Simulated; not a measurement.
# Collinear magnetic orders of NiO

A self-consistent run ends on one state, which hangs on the start. Several orders of NiO are therefore started and their energies compared.

Calculated with an electronic-structure code; PBEsol with U = 6 eV on Ni d; plane-wave spin-polarised DFT, collinear, default PAW files, self-consistent single point.

## Step 1: Set-up

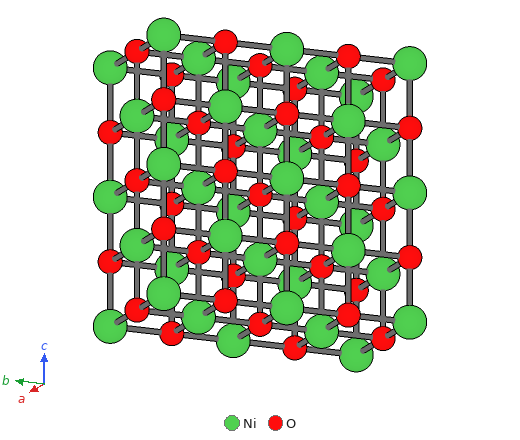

The starting structure, seen from a free direction (nickel green, oxygen red). 1×2×2 cells are drawn. This picture shows the conventional cell, with its axes. Some periodic images of atoms are drawn too.

## Step 2: Order 1, typed as ferro +

The first start has every moment pointing the same way.

The input, input.yaml:

```yaml
crystal:
  lattice:
    - [0.0, 2.0859016414, 2.0859016414]
    - [2.0859016414, 0.0, 2.0859016414]
    - [2.0859016414, 2.0859016414, 0.0]
  atoms:
    - { symbol: Ni, position: [0.0, 0.0, 0.0], spin: 2.0 }
    - { symbol: O, position: [0.5, 0.5, 0.5] }
magnetization:
  spin_polarized: true
kpoints:
  mp_grid: { grid: [12, 12, 12] }
hamiltonian:
  xc: pbesol
  hubbard:
    sites: [{ species: Ni, l: d, u_eff: 6.0 }]
    projectors: ortho-atomic
scf:
  occupations: { method: fermi_dirac, width: 0.1 }
checkpoint:
  write: ground.run
  compress: false
  write_wavefunctions: false
  write_every: 100000
```

Run with:

```sh
$ dft run input.yaml --threads 4 --pin off --max-ram 8192MiB --backend cpu --events-out ev --progress --plain --runs-dir out
```

Numbers of over 12 decimals in the logs are rounded to 6 here.

Output:

```text
Engine: dft, aarch64-unknown-linux-gnu
Pseudopotentials: kind: paw
Pseudopotential: Ni, paw, valence charge 18, recommended cutoff 420 eV (normal), Ni.paw
Pseudopotential: O, paw, valence charge 6, recommended cutoff 420 eV (normal), O.paw
Functional definition: PBEsol
  exchange = pbesol_x
  correlation = pbesol_c
Crystal: 2 atoms, lattice volume = 18.151 Å³
Basis set: ecut = 420 eV, 339 PW (Γ)
Bands: 17, of which v1, the nominal top of the filled ones, is band 12 counted from 1 (11 counted from 0)
Symmetry: 48 space group operations
Space group: Fm-3m (ITA 225), of the structure as read, at distance tolerance 2.6e-5 Å
Magnetic group: BNS 225.116 (UNI 1618), of the structure as read, at distance tolerance 2.6e-5 Å
k-points: 72 of 1728
Non-local potential: Ni, projectors of the file, l = 0: 3, l = 1: 2, l = 2: 3, l = 3: 1
Non-local potential: O, projectors of the file, l = 0: 2, l = 1: 2, l = 2: 1
PAW form: soft (Blöchl's): semilocal exchange-correlation on the pseudo side does not see the compensation charge
PAW frozen core: Ni, regenerated for the run's functional, and the local potential with it (the file was generated under x = pbe(κ = 0.804, μ = 0.219515), c = pbe(β = 0.066725))
PAW frozen core: O, regenerated for the run's functional, and the local potential with it (the file was generated under x = pbe(κ = 0.804, μ = 0.219515), c = pbe(β = 0.066725))
PAW one-centre angular grid: Ni, 590 points (default); XC on 64 Gauss nodes
PAW one-centre angular grid: O, 110 points (default); XC on 64 Gauss nodes
Initial density: superposition of atomic densities (chi_scale 0.1, normalization cell, long waves kept (reshape's long-wave potential 0.00 eV rms))
Starting moments: Σ|m| = 2 μB on 1 of 2 sites
Initial wavefunctions: pseudopotential atomic-orbital guess
Functional: x = pbesol(κ = 0.804, μ = 0.123457), c = pbesol(β = 0.046)
SCF iter   1: F=—  HF=-6364.562346 eV  |F-HF|=—  |Δ(HF+E_count)|=         —  Δρ=3.98e-1 (↑1.10e-1 ↓3.98e-1)  dr2=3.22e1  dr2_m=4.80e0  M=0.558 μB ∫|m|=0.559 μB  β_m=0.30  ethr=3.10e-3  ⟨swp⟩=5.3  Hψ=10445  notcnv=0
preconditioner: auto → none  [metal: Δε(μ)=0.004 eV  Ē_g=16.434 eV  σ=0.100 eV  W_gap=0.01  n_scr=8 (ndim 8)  ℏωp=34.9 eV  f_vac=0.000  D(μ)=1.54/eV (n_scr^D=14)  sad-step TF]
SCF iter   2: F=—  HF=-6361.273677 eV  |F-HF|=—  |Δ(HF+E_count)|=    3.29e0  Δρ=7.16e-2 (↑5.09e-2 ↓7.16e-2)  dr2=4.37e-1  dr2_m=2.29e-1  M=1.638 μB ∫|m|=1.639 μB  β_m=1.00  ethr=3.10e-3  ⟨swp⟩=3.3  Hψ=6855  notcnv=0
SCF iter   3: F=—  HF=-6361.684829 eV  |F-HF|=—  |Δ(HF+E_count)|=   4.11e-1  Δρ=4.83e-2 (↑3.26e-2 ↓4.83e-2)  dr2=2.00e-1  dr2_m=7.10e-2  M=1.816 μB ∫|m|=1.823 μB  β_m=1.00  ethr=1.82e-3  ⟨swp⟩=2.7  Hψ=5697  notcnv=0
SCF iter   4: F=—  HF=-6362.201796 eV  |F-HF|=—  |Δ(HF+E_count)|=   5.17e-1  Δρ=1.86e-2 (↑1.86e-2 ↓1.53e-2)  dr2=7.44e-2  dr2_m=1.25e-2  M=1.904 μB ∫|m|=1.911 μB  β_m=1.00  ethr=8.33e-4  ⟨swp⟩=2.6  Hψ=6025  notcnv=0
SCF iter   5: F=—  HF=-6362.551479 eV  |F-HF|=—  |Δ(HF+E_count)|=   3.50e-1  Δρ=3.12e-2 (↑8.06e-3 ↓3.12e-2)  dr2=1.12e-1  dr2_m=4.49e-2  M=1.994 μB ∫|m|=2.004 μB  β_m=1.00  ethr=3.10e-4  ⟨swp⟩=2.8  Hψ=4995  notcnv=0
SCF iter   6: F=—  HF=-6362.794863 eV  |F-HF|=—  |Δ(HF+E_count)|=   2.43e-1  Δρ=1.48e-2 (↑6.87e-3 ↓1.48e-2)  dr2=5.96e-2  dr2_m=2.75e-3  M=1.999 μB ∫|m|=2.008 μB  β_m=1.00  ethr=3.10e-4  ⟨swp⟩=2.0  Hψ=3674  notcnv=0
SCF iter   7: F=—  HF=-6362.945679 eV  |F-HF|=—  |Δ(HF+E_count)|=   1.51e-1  Δρ=1.76e-3 (↑1.76e-3 ↓7.30e-4)  dr2=4.68e-4  dr2_m=7.93e-5  M=1.999 μB ∫|m|=2.007 μB  β_m=0.30  ethr=2.48e-4  ⟨swp⟩=2.0  Hψ=4206  notcnv=0  defer=10
Mixer restart at iter 7: flushing history
spin-set hold released at iteration 7 (site moments contracting): the magnetisation degrees of freedom join the quasi-Newton model from the next iteration; the mixer history was flushed
SCF iter   8: F=—  HF=-6363.040914 eV  |F-HF|=—  |Δ(HF+E_count)|=   9.52e-2  Δρ=5.10e-3 (↑1.74e-3 ↓5.10e-3)  dr2=2.79e-3  dr2_m=1.77e-3  M=2.000 μB ∫|m|=2.008 μB  β_m=0.65  ethr=1.95e-6  ⟨swp⟩=2.0  Hψ=4934  notcnv=0  defer=10
SCF iter   9: F=—  HF=-6363.188969 eV  |F-HF|=—  |Δ(HF+E_count)|=   1.48e-1  Δρ=1.57e-2 (↑1.47e-2 ↓1.57e-2)  dr2=1.23e-1  dr2_m=1.78e-4  M=2.000 μB ∫|m|=2.006 μB  β_m=0.49  ethr=1.95e-6  ⟨swp⟩=3.6  Hψ=6538  notcnv=0  defer=10
SCF iter  10: F=—  HF=-6363.160118 eV  |F-HF|=—  |Δ(HF+E_count)|=   2.89e-2  Δρ=5.33e-3 (↑1.91e-3 ↓5.33e-3)  dr2=2.01e-3  dr2_m=2.08e-3  M=2.000 μB ∫|m|=2.008 μB  β_m=0.60  ethr=1.95e-6  ⟨swp⟩=2.8  Hψ=6484  notcnv=0  defer=18
SCF iter  11: F=—  HF=-6363.160482 eV  |F-HF|=—  |Δ(HF+E_count)|=   3.63e-4  Δρ=1.90e-3 (↑9.55e-4 ↓1.90e-3)  dr2=4.45e-4  dr2_m=2.45e-4  M=2.000 μB ∫|m|=2.007 μB  β_m=0.55  ethr=1.95e-6  ⟨swp⟩=2.0  Hψ=4197  notcnv=0  defer=18
SCF iter  12: F=—  HF=-6363.160437 eV  |F-HF|=—  |Δ(HF+E_count)|=   4.45e-5  Δρ=6.81e-4 (↑2.44e-4 ↓6.81e-4)  dr2=3.45e-5  dr2_m=3.24e-5  M=2.000 μB ∫|m|=2.007 μB  β_m=0.68  ethr=1.86e-6  ⟨swp⟩=2.3  Hψ=3549  notcnv=0  defer=18
SCF iter  13: F=—  HF=-6363.160445 eV  |F-HF|=—  |Δ(HF+E_count)|=   8.34e-6  Δρ=9.60e-5 (↑8.52e-5 ↓9.60e-5)  dr2=1.49e-7  dr2_m=1.32e-6  M=2.000 μB ∫|m|=2.007 μB  β_m=0.84  ethr=1.44e-7  ⟨swp⟩=2.0  Hψ=3415  notcnv=0  defer=18
SCF iter  14: F=-6363.160446 eV  HF=-6363.160446 eV  |F-HF|=2.15e-9  |Δ(HF+E_count)|=   8.53e-7  Δρ=8.61e-6 (↑8.61e-6 ↓7.51e-6)  dr2=1.63e-9  dr2_m=1.03e-8  M=2.000 μB ∫|m|=2.007 μB  ethr=4.17e-10  ⟨swp⟩=3.0  Hψ=6194  notcnv=0
SCF 1 converged in 14 iterations: F = -6363.160446 eV  dr2 = 1.63e-9
  greatest PAW one-centre occupation: 1.002 electrons in one spin orbital (limit 2), on the Ni atom at site 0 (counted from 0), in its partial waves of l = 1
Symmetry: 8 space group operations
k-points: 242 of 1728
Initial density: read from a saved state, or passed on in memory by an earlier SCF of this step, an earlier step, the calling program or the single point that the run made first
Starting moments: Σ|m| = 2 μB on 1 of 2 sites; this step starts from the density that it was given
Initial wavefunctions: those read from a saved state, or passed on in memory by an earlier step or the calling program
iter 1 solved again at ethr=6.70e-12 eV; its pass at ethr=4.17e-6 eV (dr2=1.61e-9 eV) is discarded
SCF iter   1: F=—  HF=-6363.160446 eV  |F-HF|=—  |Δ(HF+E_count)|=         —  Δρ=8.58e-6 (↑8.58e-6 ↓7.52e-6)  dr2=1.61e-9  dr2_m=1.03e-8  M=2.000 μB ∫|m|=2.007 μB  ethr=6.70e-12  ⟨swp⟩=1.0  Hψ=48285  notcnv=0
preconditioner: auto → none  [insulator: Δε(μ)=1.773 eV  Ē_g=16.326 eV  σ=0.100 eV  W_gap=1.00  n_scr=8 (ndim 8)  ℏωp=34.9 eV  f_vac=0.000  D(μ)=0.00/eV (n_scr^D=0)  ε∞_Penn≈5.6]
an SCF along what the orbitals of the run's state read of its open shells (or to have them read: on a GPU, or by another smearing), with 40 of the crystal's symmetry operations given up (242 k-points in place of 72), reached no lower state that the run goes on to. This is no proof of a minimum
SCF converged after 14 iterations
Magnetization: 2.0000 μB (13.0000 up, 11.0000 down)
Absolute magnetization: 2.0059 μB (∫|ρ↑−ρ↓|, with the PAW one-centre terms)
Spin contamination: 0.0016 ħ² per cell (⟨S²⟩ above its minimum at these occupations)
Per-site moments (μB) at R_I (Å): [(1.705456, 0.860434), (0.221263, 0.860434)]
Free energy (F): -6363.160446 eV
Harris-Foulkes:  -6363.160446 eV  (|F-HF|=2.15e-9)
Internal energy: -6363.160439 eV  (E = F + TS)
E sigma→0 (E₀):  -6363.160443 eV
Entropy (-TS):   -0.000007 eV (-0.003 meV/atom)
Fermi energy:    14.677217 eV
--- Per-component energies (eV) ---
  E_band       = -356.393943
  E_kinetic    = 449.799787
  E_local      = -3979.089856  (includes V_loc(G=0)·N_el)
  E_nonlocal   = 691.162700
  E_hartree    = 1631.739351
  E_xc         = -154.753917
  E_vxc        = -199.461303  (∫ρ·V_xc dr)
  E_hubbard    = 0.835797  (on-site DFT+U / exact-exchange correction)
  E_vhub       = -23.193482  (the Hubbard potential's part of the band-sum identity)
  E_paw        = -1748.291137  (= ΣΔE_a)
  E_vpaw       = -559.096237  (= ΣTr[D̂ρ^β])
  E_aug_tail   = 0.003167  (compensation charges beyond the density's cutoff)
  E_ewald      = -3254.798910
  E_core_change = 0.232577  (= ΣΔE_core)
  E_smearing   = -0.000007  (= −TS)
  E_closure    = 0.000000  (closes the sum)
  Σ components = -6363.160446   (vs F -6363.160446, Δ=0.00e0)
Occupation matrices written to <dir>
```

It took 3.1 s on 4 threads of Arm Neoverse V1, shared host; peak memory 0.52 GiB.

Site moment by atom:

| atom | site moment (μB) |
| --- | --- |
| Ni1 | 1.71 |
| O2 | 0.22 |

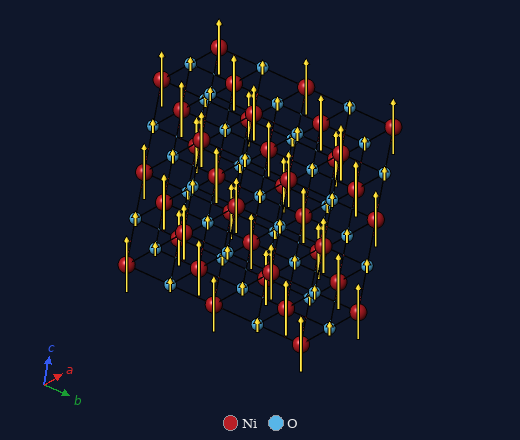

Site moment as arrows, the longest 1.71 μB. Up and down stand for the sign. Arrows give size and sign along the axis of quantisation, drawn up and down the page. Each arrow also spans its atom, so small moments look longer than they are. 1×2×2 conventional cells are drawn. Some periodic images of atoms are drawn too.

The run ends ferromagnetic, with moments up to 1.71 μB.

## Step 3: Order 2, typed as antiferro q=(0,1/2,1/2) +−

Wavevectors q are in fractions of the reciprocal vectors of the first cell as typed.

Now an order with opposed moments, at the same cutoff and smearing.

To compare like with like, the orbital state of the lowest run so far is carried over.

This order needs a doubled cell of 4 atoms.

The input, input.yaml:

```yaml
crystal:
  lattice:
    - [0.0, 2.0859016414, 2.0859016414]
    - [4.1718032828, 0.0, 4.1718032828]
    - [4.1718032828, 2.0859016414, 2.0859016414]
  atoms:
    - { symbol: Ni, position: [0.0, 0.0, 0.0], spin: 2.0 }
    - { symbol: Ni, position: [0.0, 0.5, 0.0], spin: -2.0 }
    - { symbol: O, position: [0.5, 0.0, 0.5] }
    - { symbol: O, position: [0.5, 0.5, 0.5] }
magnetization:
  spin_polarized: true
kpoints:
  mp_grid: { grid: [12, 6, 12] }
hamiltonian:
  xc: pbesol
  hubbard:
    occupation_matrices:
      a0_more:
        matrix:
          - [0.9977, 0.0, 0.0, 0.0, 0.0]
          - [0.0, 0.998, 0.0, 0.0, 0.0]
          - [0.0, 0.0, 0.998, 0.0, 0.0]
          - [0.0, 0.0, 0.0, 0.9977, 0.0]
          - [0.0, 0.0, 0.0, 0.0, 0.998]
      a0_less:
        matrix:
          - [0.1535, 0.0, 0.0, 0.0, 0.0]
          - [0.0, 0.9967, 0.0, 0.0, 0.0]
          - [0.0, 0.0, 0.9967, 0.0, 0.0]
          - [0.0, 0.0, 0.0, 0.1535, 0.0]
          - [0.0, 0.0, 0.0, 0.0, 0.9967]
    sites:
      - { site: 0, l: d, u_eff: 6.0, starting_ns: [{ spin: up, occupation_matrix: a0_more }, { spin: down, occupation_matrix: a0_less }] }
      - { site: 1, l: d, u_eff: 6.0, starting_ns: [{ spin: up, occupation_matrix: a0_less }, { spin: down, occupation_matrix: a0_more }] }
    projectors: ortho-atomic
scf:
  occupations: { method: fermi_dirac, width: 0.1 }
  lower_state_search: "off"
checkpoint:
  write: ground.run
  compress: false
  write_wavefunctions: false
  write_every: 100000
```

Output:

```text
basis.fft_grid_basis auto: the FFT boxes are laid along the combinations [[1, 0, 0], [0, 1, -1], [-1, 0, 1]] of the cell's own vectors, 2.950, 2.950 and 4.172 Å long. The dense box has 20×20×30 points. Along the cell's own vectors, as sized, it would have 20×40×36, 2.40 times as many. basis.fft_grid_basis: typed keeps the cell's own vectors: state it where this run's energies or levels are differenced outside the engine with another run's, or held beside a run that keeps those vectors.
[...]
Crystal: 4 atoms, lattice volume = 36.303 Å³
Basis set: ecut = 420 eV, 681 PW (Γ), FFT grids on a1, a2−a3, −a1+a3
Bands: 32, of which v1, the nominal top of the filled ones, is band 24 counted from 1 (23 counted from 0)
Symmetry: 16 space group operations
[...]
k-points: 100 of 864
[...]
Starting moments: Σ|m| = 4 μB on 2 of 4 sites
Starting magnetic order: antiferromagnet; a translation exchanges its spin sublattices: spin-degenerate at every k-point
[...]
SCF iter   1: F=—  HF=-12728.267034 eV  |F-HF|=—  |Δ(HF+E_count)|=         —  Δρ=1.81e-1 (↑1.81e-1 ↓1.81e-1)  dr2=2.65e1  dr2_m=2.68e0  M=0.000 μB ∫|m|=2.314 μB  β_m=0.30  ethr=3.10e-3  ⟨swp⟩=4.9  Hψ=11061  notcnv=0  defer=108
[...]
spin=Collinear: Kerker preconditioning applied to the charge; magnetization (m = ρ↑ − ρ↓) channel mixes plain (no charge-response kernel on spin).
SCF iter   2: F=—  HF=-12725.754189 eV  |F-HF|=—  |Δ(HF+E_count)|=    2.51e0  Δρ=6.76e-2 (↑6.76e-2 ↓6.76e-2)  dr2=7.27e-1  dr2_m=7.93e-1  M=0.000 μB ∫|m|=3.763 μB  β_m=1.00  ethr=3.10e-3  ⟨swp⟩=3.5  Hψ=7592  notcnv=0  defer=166
[...]
SCF iter  11: F=-12726.294671 eV  HF=-12726.294671 eV  |F-HF|=2.98e-10  |Δ(HF+E_count)|=   4.31e-8  Δρ=2.30e-6 (↑2.30e-6 ↓2.30e-6)  dr2=1.22e-9  dr2_m=1.36e-9  M=0.000 μB ∫|m|=3.796 μB  ethr=9.97e-11  ⟨swp⟩=1.0  Hψ=8239  notcnv=0
SCF 1 converged in 11 iterations: F = -12726.294671 eV  dr2 = 1.22e-9
[...]
SCF converged after 11 iterations
Magnetization: 0.0000 μB (24.0000 up, 24.0000 down)
Absolute magnetization: 3.8034 μB (∫|ρ↑−ρ↓|, with the PAW one-centre terms)
[...]
Per-site moments (μB) at R_I (Å): [(1.714294, 0.860434), (-1.714294, 0.860434), (-0.075267, 0.860434), (0.075267, 0.860434)]
Free energy (F): -12726.294671 eV
[...]
Internal energy: -12726.294659 eV  (E = F + TS)
E sigma→0 (E₀):  -12726.294665 eV
Entropy (-TS):   -0.000012 eV (-0.003 meV/atom)
Fermi energy:    14.795906 eV
[...]
--- Specified on-site occupations, and those of the state reported ---
  electrons in the specified blocks: 16.5730 specified, 16.5614 found
  site 0 (l=d) ↓: largest change of an orbital's occupation 0.0049; electrons 3.2971 specified, 3.2900 found; spectral distance 0.0058
  site 1 (l=d) ↑: largest change of an orbital's occupation 0.0049; electrons 3.2971 specified, 3.2900 found; spectral distance 0.0058
[...]
Occupation matrices written to <dir>
```

The job ended after 2.3 s (4 threads; peak memory 0.45 GiB; 8.3 s of CPU time).

Site moment by atom:

| atom | site moment (μB) |
| --- | --- |
| Ni1 | 1.71 |
| Ni2 | -1.71 |
| O3 | -0.08 |
| O4 | 0.08 |

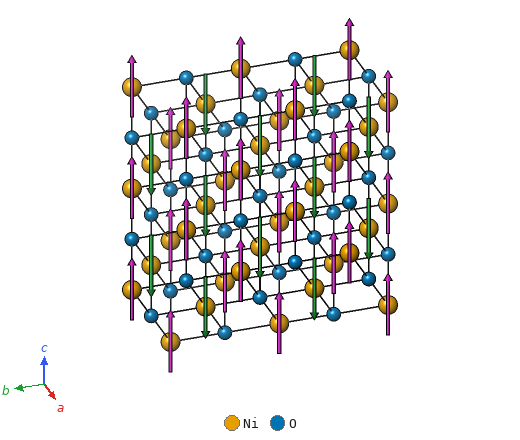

Site moment as arrows, the longest 1.71 μB. Up and down stand for the sign. Arrows give size and sign along the axis of quantisation, drawn up and down the page. The two directions have two colours. 1×2×2 conventional cells are drawn. Some periodic images of atoms are drawn too.

The run ends antiferromagnetic, with moments up to 1.71 μB, 6.56 meV an atom above the first run in free energy.

## Step 4: Order 3, typed as antiferro q=(0,0,1/2) +−

A self-consistent run from these starting moments shows which magnetic state they lead to.

To compare like with like, the orbital state of the lowest run so far is carried over.

The cell is doubled to 4 atoms to hold this order.

This run holds the same structure in another cell (b 5.900 → 2.950 Å, c 5.109 → 5.900 Å, α 30.0 → 60.0°, β 54.7 → 60.0°).

input.yaml, the sections that differ from step 3:

```yaml
crystal:
  lattice:
    - [0.0, 2.0859016414, 2.0859016414]
    - [2.0859016414, 0.0, 2.0859016414]
    - [4.1718032828, 4.1718032828, 0.0]
  atoms:
    - { symbol: Ni, position: [0.0, 0.0, 0.0], spin: 2.0 }
    - { symbol: Ni, position: [0.0, 0.0, 0.5], spin: -2.0 }
    - { symbol: O, position: [0.5, 0.5, 0.25] }
    - { symbol: O, position: [0.5, 0.5, 0.75] }
kpoints:
  mp_grid: { grid: [12, 12, 6] }
# magnetization, hamiltonian, scf, checkpoint: as in step 3
```

Output:

```text
[...]
Crystal: 4 atoms, lattice volume = 36.303 Å³
Basis set: ecut = 420 eV, 683 PW (Γ)
Bands: 32, of which v1, the nominal top of the filled ones, is band 24 counted from 1 (23 counted from 0)
Symmetry: 12 space group operations
[...]
k-points: 98 of 864
[...]
Starting moments: Σ|m| = 4 μB on 2 of 4 sites
[...]
Free energy (F): -12726.554707 eV
[...]
Internal energy: -12726.554707 eV  (E = F + TS)
E sigma→0 (E₀):  -12726.554707 eV
Entropy (-TS):   -0.000000 eV (-0.000 meV/atom)
Fermi energy:    14.511614 eV
[...]
--- Specified on-site occupations, and those of the state reported ---
  electrons in the specified blocks: 16.5730 specified, 16.6570 found
[...]
Occupation matrices written to <dir>
[key lines of the parts left out:]
SCF converged after 17 iterations
Magnetization: 0.0000 μB (24.0000 up, 24.0000 down)
```

It took 3.4 s on 4 threads; peak memory 0.46 GiB; 12 s of CPU time.

Site moment by atom:

| atom | site moment (μB) |
| --- | --- |
| Ni1 | 1.64 |
| Ni2 | -1.64 |
| O3 | 0.00 |
| O4 | 0.00 |

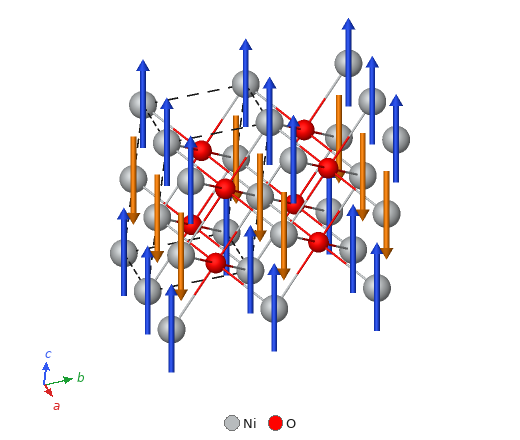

Site moment as arrows, the longest 1.64 μB. Up and down stand for the sign. Arrows give size and sign along the axis of quantisation, drawn up and down the page. The two directions have two colours. Bonds to atoms that aren't drawn are left out. 2×2×1 cells are drawn. Some periodic images of atoms are drawn too.

The run ends antiferromagnetic, with moments up to 1.64 μB, 58.5 meV an atom below the first run in free energy.

(Continued in part 2 of 2.)

[Logs and program files are shortened in this print: banners, set-up blocks, solver, clock and traceback lines can be left out without a mark of their own.]

[Logs are printed without paths, hosts, clocks, repeated set-up lines and the standing remarks that a program may print on its own settings, such as how far it seeks lower states.]

[Hosts, paths, dates, database ids (printed as entryN), source tags and the programs' standing remarks are cut or masked in the printed files.]

[Where a cell is said to come from a database of computed structures, the database is the Materials Project.]
